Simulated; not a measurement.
# KPO₃: crystal structure

KPO₃, orthorhombic, space group Pnma (No. 62), with a = 4.444 Å, b = 5.832 Å and c = 12.537 Å. The picture shows the structure after relaxing cell and atoms with PBEsol.

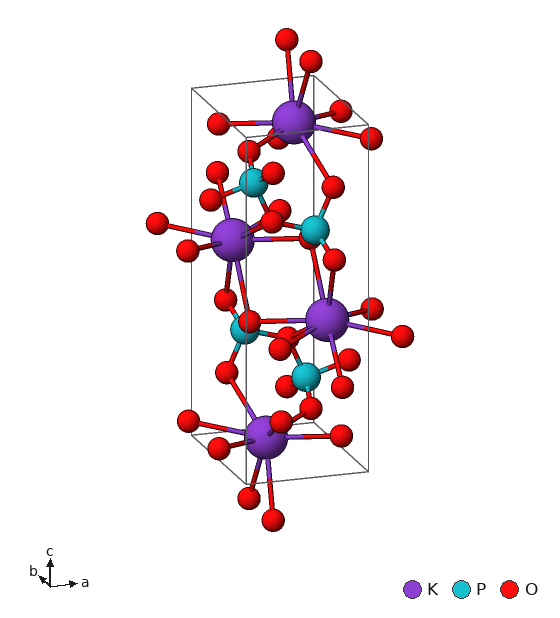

The frame is the conventional cell. Atoms beyond the cell are drawn where they complete the neighbours of those inside.

Each K has eight O neighbours, six at 2.74–2.89 Å and two at 3.31 Å. Each P has four O neighbours, two at 1.50 Å and two at 1.62–1.63 Å, at the corners of a distorted tetrahedron. The PO₄ tetrahedra share corners with one another. Taken together, the bonds run through the whole crystal in three dimensions.

The conventional cell holds 4 formula units in 324.9 Å³, which makes a density of 2.41 g/cm³. The structure is taken as given: this run doesn't tell whether it is the form that the compound takes at room conditions.

Measured cost: 3.1 min on 2 threads of Arm Neoverse V2, shared host (cell relaxation, PBEsol, KPO3, 20 atoms, k-mesh 6×5×3, cutoff 420 eV).
